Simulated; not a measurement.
**NbSeS (P-3m1): ballistic conductance**

Is NbSeS (P-3m1) a good ballistic conductor along one low-index direction?

Program: an electronic-structure code. Level of theory: plane-wave DFT, PBE, PAW files; ballistic transport by layer matching (Landauer), zero bias. Results are calculated unless marked as measured.

## Step 1: Set-up

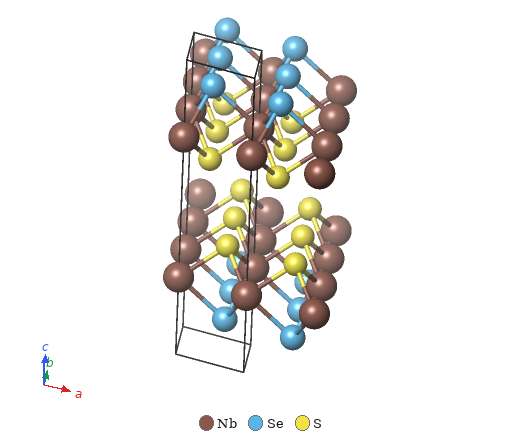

The cell as given, slightly off an axis (niobium brown, selenium blue, sulfur yellow). 2×3×1 cells are drawn. Bonds to atoms that aren't drawn are left out. Some periodic images of atoms are drawn too.

## Step 2: The bulk crystal

A single point of the primitive cell comes first: the pressure and the density of states show where the cell and the Fermi level stand.

Contents of input.yaml:

```yaml
crystal:
  lattice:
    - [3.4361570108, 0.0, 0.0]
    - [-1.7180785054, 2.9757992628, 0.0]
    - [0.0, 0.0, 12.94862171]
  atoms:
    - { symbol: Nb, position: [0.0, 0.0, 0.26190747] }
    - { symbol: Nb, position: [0.0, 0.0, 0.73809253] }
    - { symbol: Se, position: [0.3333333333, 0.6666666667, 0.87092198] }
    - { symbol: Se, position: [0.6666666667, 0.3333333333, 0.12907802] }
    - { symbol: S, position: [0.6666666667, 0.3333333333, 0.37843155] }
    - { symbol: S, position: [0.3333333333, 0.6666666667, 0.62156845] }
hamiltonian:
  xc: pbe
scf:
  occupations: { method: methfessel_paxton, width: 0.05 }
kpoints:
  mp_grid: { grid: [14, 14, 4] }
output:
  dos: { projected: false, e_range: [-8, 6], de: 0.05 }
  forces: true
  stress: true
```

Launch:

```bash
$ dft run input.yaml --threads 2 --pin off --max-ram 4096MiB --backend cpu --events-out ev --progress --plain --runs-dir out
```

Numbers of over 12 decimals in the logs are rounded to 6 here.

Log:

```text
Engine: dft, aarch64-unknown-linux-gnu
Pseudopotentials: kind: paw
Pseudopotential: Nb, paw, valence charge 13, recommended cutoff 420 eV (normal), Nb.paw
Pseudopotential: Se, paw, valence charge 16, recommended cutoff 420 eV (normal), Se.paw
Pseudopotential: S, paw, valence charge 6, recommended cutoff 420 eV (normal), S.paw
Functional definition: PBE
  parameter kappa = 0.804
  parameter beta = 0.066725
  exchange = pbe_x(kappa = kappa, mu = beta*pi^2/3)
  correlation = pbe_c(beta = beta)
Crystal: 6 atoms, lattice volume = 132.404 Å³
Basis set: ecut = 420 eV, 2575 PW (Γ), exchange–correlation on 48×48×180 points (8 copies of the dense FFT grid, shifted against one another)
Bands: 42, of which v1, the nominal top of the filled ones, is band 35 counted from 1 (34 counted from 0)
Symmetry: 12 space group operations
Space group: P-3m1 (ITA 164), of the structure as read, at distance tolerance 5.1e-5 Å
k-points: 88 of 784
Non-local potential: Nb, projectors of the file, l = 0: 3, l = 1: 2, l = 2: 2, l = 3: 1
Non-local potential: Se, projectors of the file, l = 0: 2, l = 1: 2, l = 2: 3, l = 3: 1
Non-local potential: S, projectors of the file, l = 0: 2, l = 1: 2, l = 2: 2
PAW form: soft (Blöchl's): semilocal exchange-correlation on the pseudo side does not see the compensation charge
PAW one-centre angular grid: Nb, 590 points (default); XC on 64 Gauss nodes
PAW one-centre angular grid: Se, 590 points (default); XC on 64 Gauss nodes
PAW one-centre angular grid: S, 110 points (default); XC on 64 Gauss nodes
Initial density: superposition of atomic densities (neutral atoms: chi_scale 0, normalization atom), corrected by the library's trained network
Initial wavefunctions: pseudopotential atomic-orbital guess
Functional: x = pbe(κ = 0.804, μ = 0.219515), c = pbe(β = 0.066725)
SCF iter   1: F=—  HF=-21852.636503 eV  |F-HF|=—  |Δ(HF+E_count)|=         —  Δρ=6.33e-3  dr2=4.97e-1  ethr=1.77e-3  ⟨swp⟩=6.0  Hψ=14473  notcnv=0  defer=12
preconditioner: auto → LDOS  [metal: Δε(μ)=0.011 eV  Ē_g=7.464 eV  σ=0.050 eV  W_gap=0.18  n_scr=40 (ndim 8)  ℏωp=18.8 eV  f_vac=0.053  D(μ)=5.81/eV (n_scr^D=52)  β→1.0]
SCF iter   2: F=—  HF=-21852.619455 eV  |F-HF|=—  |Δ(HF+E_count)|=   1.70e-2  S|Δr|=    0.00e0  Δρ=4.16e-3  dr2=8.20e-2  ethr=7.10e-4  ⟨swp⟩=2.0  Hψ=5166  notcnv=0  defer=152
SCF iter   3: F=—  HF=-21852.607825 eV  |F-HF|=—  |Δ(HF+E_count)|=   1.16e-2  S|Δr|=    0.00e0  Δρ=1.21e-3  dr2=9.30e-3  ethr=1.17e-4  ⟨swp⟩=2.2  Hψ=5187  notcnv=0  defer=152
SCF iter   4: F=—  HF=-21852.607222 eV  |F-HF|=—  |Δ(HF+E_count)|=   6.03e-4  S|Δr|=    0.00e0  Δρ=3.68e-4  dr2=5.27e-4  ethr=1.33e-5  ⟨swp⟩=2.0  Hψ=4324  notcnv=0  defer=152
SCF iter   5: F=—  HF=-21852.607235 eV  |F-HF|=—  |Δ(HF+E_count)|=   1.32e-5  S|Δr|=    0.00e0  Δρ=1.31e-4  dr2=1.95e-5  ethr=7.53e-7  ⟨swp⟩=2.0  Hψ=4774  notcnv=0  defer=152
SCF iter   6: F=—  HF=-21852.607278 eV  |F-HF|=—  |Δ(HF+E_count)|=   4.26e-5  S|Δr|=    0.00e0  Δρ=4.35e-5  dr2=1.59e-6  ethr=2.79e-8  ⟨swp⟩=2.0  Hψ=5673  notcnv=0  defer=152
SCF iter   7: F=-21852.607280 eV  HF=-21852.607280 eV  |F-HF|=4.65e-8  |Δ(HF+E_count)|=   1.65e-6  S|Δr|=    0.00e0  Δρ=9.78e-6  dr2=9.27e-8  ethr=1.43e-10  ⟨swp⟩=8.1  Hψ=16925  notcnv=0
SCF 1 converged in 7 iterations: F = -21852.607280 eV  dr2 = 9.27e-8
  greatest PAW one-centre occupation: 1.000 electrons in one spin orbital (limit 2), on the Se atom at site 3 (counted from 0), in its partial waves of l = 2
SCF converged after 7 iterations
Stability not checked: this state was not tested for a lower state beside it, because cold or Methfessel-Paxton smearing, or corrected tetrahedra, fill the levels in a way that the test cannot read (fill_not_monotonic; see scf.lower_state_search)
Free energy (F): -21852.607280 eV
Harris-Foulkes:  -21852.607280 eV  (|F-HF|=4.65e-8)
Internal energy: -21852.607363 eV  (E = F + TS)
E sigma→0 (E₀):  -21852.607300 eV
Entropy (-TS):   0.000083 eV (0.014 meV/atom)
Fermi energy:    9.087919 eV
--- Per-component energies (eV) ---
  E_band       = -1064.223506
  E_kinetic    = 1235.503370
  E_local      = -9367.942372  (includes V_loc(G=0)·N_el)
  E_nonlocal   = -897.217749
  E_hartree    = 4273.598747
  E_xc         = -753.085364
  E_vxc        = -796.281026  (∫ρ·V_xc dr)
  E_paw        = -11168.954484  (= ΣΔE_a)
  E_vpaw       = 214.522174  (= ΣTr[D̂ρ^β])
  E_aug_tail   = -0.001155  (compensation charges beyond the density's cutoff)
  E_ewald      = -5174.508357
  E_smearing   = 0.000083  (= −TS)
  E_closure    = 0.000000  (closes the sum)
  Σ components = -21852.607280   (vs F -21852.607280, Δ=0.00e0)
--- Forces (eV/Å), atoms counted from 1 ---
  atom   1  Nb     0.00000000     0.00000000     0.16023056
  atom   2  Nb    -0.00000000    -0.00000000    -0.16023056
  atom   3  Se     0.00000000    -0.00000000    -0.04445433
  atom   4  Se     0.00000000     0.00000000     0.04445433
  atom   5  S      0.00000000     0.00000000    -0.16790295
  atom   6  S      0.00000000    -0.00000000     0.16790295
  max |Σ_I F_I| component: 5.55e-17 eV/Å
--- Stress (GPa, compression-positive) ---
       -1.582511       0.000000      -0.000000
        0.000000      -1.582511       0.000000
       -0.000000       0.000000      -0.171157
  P = ⅓ Tr σ = -1.1121 GPa (-11.121 kbar)
--- Band table (eV; the first three rows and the last of 88) ---
  k-point 0: bands = [... 31 lower, 8.1116, 8.1116, 8.7404, 9.6025, 10.4136, 11.8626, 11.8626, 11.9963, ... 3 higher]
  k-point 1: bands = [... 31 lower, 8.1113, 8.1113, 8.3938, 9.8121, 10.3740, 11.8747, 11.8747, 11.9668, ... 3 higher]
  k-point 2: bands = [... 31 lower, 8.0944, 8.1110, 8.1110, 9.9906, 10.3108, 11.8975, 11.8975, 11.9309, ... 3 higher]
  k-point 87: bands = [... 31 lower, 6.5901, 7.4505, 7.4719, 9.5066, 9.5109, 11.0229, 11.0328, 12.3223, ... 3 higher]
```

Elapsed: 14 s, on 2 threads of Arm Neoverse V2, shared host; peak memory 0.62 GiB.

Reading the cycles: dr2 is the Hartree energy of the density residual (eV), the measure of convergence; HF is the Harris–Foulkes estimate of the energy, which meets the free energy F at convergence.

This step gave:

| Quantity | Value |
| --- | --- |
| free energy | -21852.6073 eV |
| Fermi energy | 9.088 eV |
| pressure | -1.112 GPa |

The density of states has structure finer than the step of the table below, so its rows give means over 0.5 eV, whole bins alone (the curve runs from -8 to 2.55 eV). Peaks (eV: height): -4.55: 9.52, -3.45: 12.6, -2.75: 9.13, -2.65: 11.6, -2.30: 8.84, -1.25: 9.12, -0.10: 10.7.

Cut short of the highest computed levels, where the bands run out. Table of density of states by energy, zero at the Fermi level; means over each step:

| energy (eV) | density of states (states/eV a cell) |
| --- | --- |
| -6.0 | 0 |
| -5.5 | 0.0242 |
| -5.0 | 2.16 |
| -4.5 | 6.08 |
| -4.0 | 4.39 |
| -3.5 | 7.42 |
| -3.0 | 3.94 |
| -2.5 | 8.02 |
| -2.0 | 2.68 |
| -1.5 | 7.05 |
| -1.0 | 5.12 |
| -0.5 | 1.63 |
| 0.0 | 5.80 |
| 0.5 | 1.40 |
| 1.0 | 0.286 |
| 1.5 | 0.00499 |
| 2.0 | 1.82 |

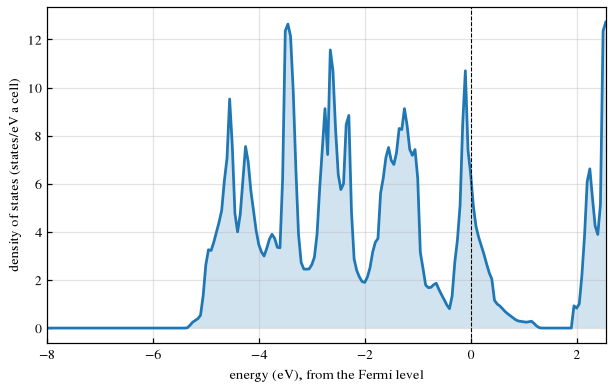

Density of states, plotted against energy.

The pressure of -1.1 GPa shows that this functional would shrink the cell, by an amount that the stiffness sets; the lattice is kept as given.

## Step 3: Current along the normal of (001)

System of this step: NbSeS. It takes space group P-3m1 (No. 164, trigonal). Conventional cell: a = 3.436 Å, b = 3.436 Å, c = 12.949 Å, α = 90.00°, β = 90.00°, γ = 120.00°. Nearest to Se lie 3 Nb at 2.63 Å. Nb has 3 S at 2.49 Å and 3 Se at 2.63 Å nearest. S has 3 Nb at 2.49 Å nearest. built on the (0 0 1) plane. Farther neighbours and most contacts between anions are not listed.

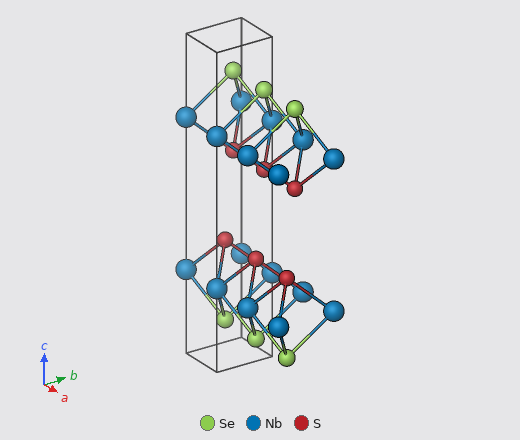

The cell of this step (selenium green, niobium blue, sulfur red). Bonds to atoms that aren't drawn are left out. 3×1×1 cells are drawn. Some periodic images of atoms are drawn too.

Contents of input.yaml:

```yaml
crystal:
  lattice:
    - [3.4361570108, 0.0, 0.0]
    - [-1.7180785054, 2.9757992628, 0.0]
    - [0.0, 0.0, 12.94862171]
  atoms:
    - { symbol: Se, position: [0.6666666667, 0.3333333333, 0.12907802] }
    - { symbol: Nb, position: [0.0, 0.0, 0.26190747] }
    - { symbol: S, position: [0.6666666667, 0.3333333333, 0.37843155] }
    - { symbol: S, position: [0.3333333333, 0.6666666667, 0.62156845] }
    - { symbol: Nb, position: [0.0, 0.0, 0.73809253] }
    - { symbol: Se, position: [0.3333333333, 0.6666666667, 0.87092198] }
hamiltonian:
  xc: pbe
scf:
  occupations: { method: methfessel_paxton, width: 0.05 }
kpoints:
  mp_grid: { grid: [13, 13, 3] }
output:
  transmission:
    leads: [[0, 0]]
    kmesh: [24, 24]
    e_range: [-0.27, 0.27]
    de: 0.036
```

Log:

```text
[...]
Crystal: 6 atoms, lattice volume = 132.404 Å³
Basis set: ecut = 420 eV, 2575 PW (Γ)
Bands: 42, of which v1, the nominal top of the filled ones, is band 35 counted from 1 (34 counted from 0)
Symmetry: 12 space group operations
[...]
k-points: 56 of 507
[...]
SCF iter   1: F=—  HF=-21852.635287 eV  |F-HF|=—  |Δ(HF+E_count)|=         —  Δρ=6.33e-3  dr2=4.96e-1  ethr=1.77e-3  ⟨swp⟩=6.0  Hψ=9207  notcnv=0  defer=4
[...]
SCF iter   9: F=-21852.606435 eV  HF=-21852.606435 eV  |F-HF|=6.97e-8  |Δ(HF+E_count)|=   1.03e-7  S|Δr|=    0.00e0  Δρ=9.02e-6  dr2=6.40e-8  ethr=1.43e-10  ⟨swp⟩=8.3  Hψ=8265  notcnv=0
SCF 1 converged in 9 iterations: F = -21852.606435 eV  dr2 = 6.40e-8
[...]
transmission: 126 of 1098 steps passed
transmission: 234 of 1098 steps passed
[...]
transmission: 1098 of 1098 steps passed
SCF converged after 9 iterations
[...]
Free energy (F): -21852.606435 eV
[...]
Internal energy: -21852.604497 eV  (E = F + TS)
E sigma→0 (E₀):  -21852.605950 eV
Entropy (-TS):   -0.001937 eV (-0.323 meV/atom)
Fermi energy:    9.061158 eV
[...]
--- Band table (eV; the first three rows and the last of 56) ---
  k-point 0: bands = [... 31 lower, 8.1122, 8.1122, 8.7409, 9.6032, 10.4144, 11.8637, 11.8637, 11.9973, ... 3 higher]
  k-point 1: bands = [... 31 lower, 8.1118, 8.1118, 8.2073, 9.9010, 10.3483, 11.8844, 11.8844, 11.9522, ... 3 higher]
  k-point 2: bands = [... 31 lower, 8.0225, 8.0554, 8.8101, 9.5762, 10.2172, 11.7922, 11.8699, 11.9590, ... 3 higher]
  k-point 55: bands = [... 31 lower, 6.6760, 7.4273, 7.5062, 9.4884, 9.4939, 11.0349, 11.0565, 12.3318, ... 3 higher]
--- Transmission ---
  basis      : 85 plane waves across, 18 finite elements along
  points     : 61, standing for a mesh of 24 x 24
  filling    : by the input's occupations and mesh, since the crystals that have channels conduct as metals do. If one of these is a semiconductor, that mesh has misplaced its level
  energies   : 16 from -0.270000 to 0.270000 eV about the Fermi level, 0.036000 eV apart; the leads are filled to 0.000000 eV, and channels, transmission and decay are at 0.018000 eV
  crystal 0  : Se2Nb2S2, at the sites [0, 0], period 12.9486 Å: whole cells are its period
    offset         : up to 0.0000 Å between an atom of the period and one for which it stands
    filled         : 14.0 meV under the level at which it is neutral
    channels       : 1.041667e-1 a spin
    conductance    : 7.9798e13 S/m² at 300 K; may be off by some 0.0 % by where its bands' edges are placed, 19.0 % from the k-mesh, 3.4 % from the distance to neutral
    slowest decay  : 0.0372 /Å at (0.3750, 0.1250)
```

The job ended after 3.4 min (2 threads; peak memory 0.53 GiB).

This step gave:

* free energy: -21852.6064 eV
* energy at zero smearing: -21852.6060 eV
* Fermi energy: 9.061 eV
* cell area: 10.23 Å²
* ballistic conductance of the lead: 7.98e13 S/m²
* estimated errors of the lead's conductance: 0, 19, 3.4 % (band edges, k-mesh, distance from neutral)
* lead conductance per cell: 0.1053 G₀

Per spin. The open channels, zone mean, lead by energy, zero at the Fermi level:

| energy (eV) | open channels, zone mean, lead |
| --- | --- |
| -0.270 | 0.146 |
| -0.234 | 0.120 |
| -0.198 | 0.172 |
| -0.162 | 0.141 |
| -0.126 | 0.125 |
| -0.090 | 0.156 |
| -0.054 | 0.135 |
| -0.018 | 0.120 |
| 0.018 | 0.104 |
| 0.054 | 0.0625 |
| 0.090 | 0.0729 |
| 0.126 | 0.0833 |
| 0.162 | 0.0729 |
| 0.198 | 0.0938 |
| 0.234 | 0.0521 |
| 0.270 | 0.0208 |

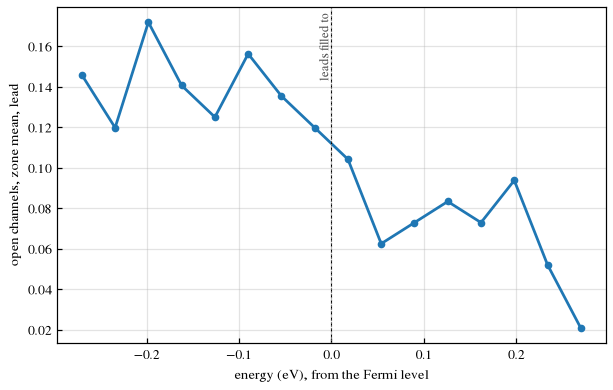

Open channels, zone mean, lead against energy.

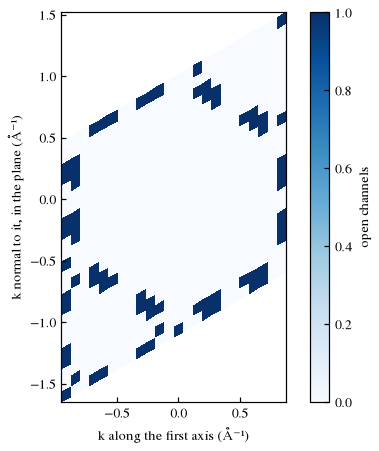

Open channels over k1 and k2. At -0.0180 eV from the Fermi level (the log's summary may quote the solved energy on the other side of it).

K parallel (0, 0); listed up to 1.392 Å⁻¹. Table of Im kz of the slowest decaying states by energy, zero at the Fermi level:

| energy (eV) | decay 1 (Å⁻¹) | decay 2 (Å⁻¹) | decay 3 (Å⁻¹) | decay 4 (Å⁻¹) |
| --- | --- | --- | --- | --- |
| -0.270 | 0.0391 | 0.756 | 0.901 | 1.22 |
| -0.234 | 0.0502 | 0.759 | 0.901 | 1.22 |
| -0.198 | 0.0587 | 0.762 | 0.900 | 1.22 |
| -0.162 | 0.0654 | 0.765 | 0.900 | 1.22 |
| -0.126 | 0.0709 | 0.767 | 0.899 | 1.21 |
| -0.090 | 0.0755 | 0.769 | 0.898 | 1.21 |
| -0.054 | 0.0793 | 0.772 | 0.896 | 1.21 |
| -0.018 | 0.0824 | 0.774 | 0.895 | 1.20 |
| 0.018 | 0.0848 | 0.776 | 0.893 | 1.20 |
| 0.054 | 0.0867 | 0.778 | 0.891 | 1.20 |
| 0.090 | 0.0879 | 0.780 | 0.889 | 1.19 |
| 0.126 | 0.0886 | 0.781 | 0.887 | 1.19 |
| 0.162 | 0.0887 | 0.783 | 0.884 | 1.19 |
| 0.198 | 0.0882 | 0.785 | 0.882 | 1.18 |
| 0.234 | 0.0870 | 0.786 | 0.879 | 1.18 |
| 0.270 | 0.0851 | 0.788 | 0.876 | 1.18 |

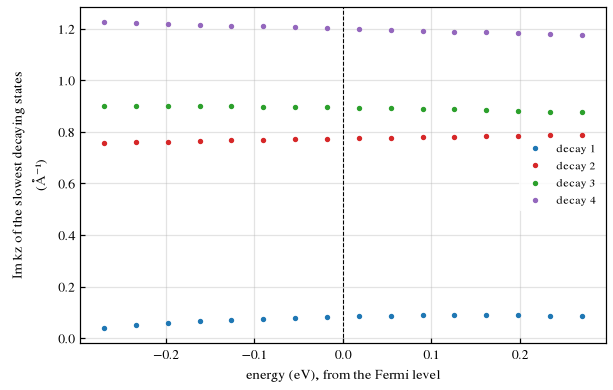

Im kz of the slowest decaying states against energy.

The program's largest error estimate for it is 19 %, from the k-mesh.

By hand: G/A = G0 N/A = 7.748×10⁻⁵ S × 0.1053 / 10.23×10⁻²⁰ m² = 0.0798×10¹⁵ S/m², with N the thermal mean of the channels per spin.

(Continued in part 2 of 2.)

[Logs are printed without paths, hosts, clocks, repeated set-up lines and the standing remarks that a program may print on its own settings, such as how far it seeks lower states.]

[Hosts, paths, dates, database ids (printed as entryN), source tags and the programs' standing remarks are cut or masked in the printed files.]
